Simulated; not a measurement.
# V_O(1) in AlPO₄: formation energy and charge states

An O vacancy (V_O(1)) in AlPO₄ (P3₁21), in a supercell of 72 atoms. The total energies were computed with PBEsol. The number in brackets tells inequivalent sites apart, in the order of the run's input. Formation energies are given with chemical potentials of the pure elements. For O this is the O-rich limit, where the defect costs the most; other conditions shift all charge states alike. The solid line is the lowest formation energy, dotted lines continue each charge state, and the slope is the charge.

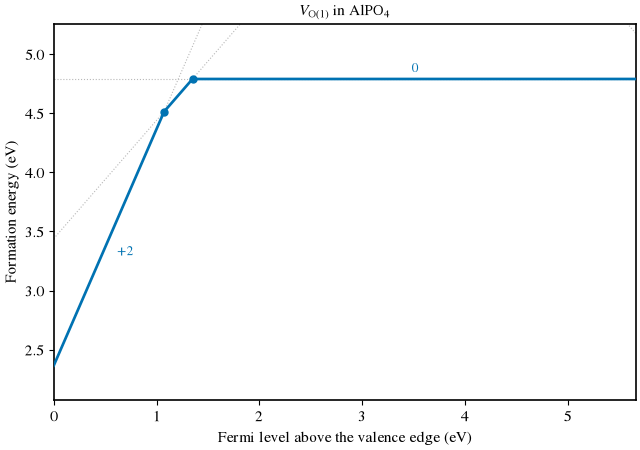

From the valence edge to the conduction edge the lowest charge state goes +2 → +1 → 0. The transition levels are ε(+2/+1) = 1.07 eV and ε(+1/0) = 1.35 eV, counted from the valence edge.

Charge states from +2 to −1 were run. Charged states carry corrections for the periodic images and the potential's zero, of up to 0.99 eV. PBEsol gives a gap of 5.66 eV, probably less than the measured one, and it can misplace deep levels by an eV or more. Whether AlPO₄ takes this structure at room conditions isn't tested here.

Measured cost of this study's runs, whether or not they are used above, all on 4 threads of Arm Neoverse V2, shared host:

| run | level | formula | atoms | charge | k-mesh | cutoff | runs | wall time |
| --- | --- | --- | --- | --- | --- | --- | --- | --- |
| relaxation of atoms | PBEsol, spin-polarised | Al12P12O47 | 71 | -1 | 1×1×1 | 420 eV | 1 | 3.8 min |
| relaxation of atoms | PBEsol | Al12P12O47 | 71 | 0 | 1×1×1 | 420 eV | 1 | 62 s |
| relaxation of atoms | PBEsol, spin-polarised | Al12P12O47 | 71 | +1 | 1×1×1 | 420 eV | 1 | 4.5 min |
| relaxation of atoms | PBEsol | Al12P12O47 | 71 | +2 | 1×1×1 | 420 eV | 1 | 2.3 min |
| relaxation of atoms and bands | PBEsol | AlPO4 | 18 | 0 | 2×2×1 | 420 eV | 1 | 2.9 min |
| SCF and fields at the nuclei, from a saved state | PBEsol, spin-polarised | Al12P12O47 | 71 | -1 | 2×2×2 | 420 eV | 1 | 2.6 min |
| SCF, from a saved state | PBEsol | Al12P12O47 | 71 | 0 | 2×2×2 | 420 eV | 4 | 58 to 60 s each |
| SCF and fields at the nuclei, from a saved state | PBEsol, spin-polarised | Al12P12O47 | 71 | +1 | 2×2×2 | 420 eV | 1 | 2 min |
| SCF, from a saved state | PBEsol | Al12P12O47 | 71 | +2 | 2×2×2 | 420 eV | 1 | 59 s |
| SCF and bands | PBEsol | AlPO4 | 18 | 0 | 4×4×2 | 420 eV | 1 | 1.7 min |
| place-levels (post-processing) | PBEsol | Al12P12O47 | 71 | 0 | – | – | 1 | 0.38 s |

Each time is that of one step. Some steps read the files of earlier runs, which need not all be listed here.
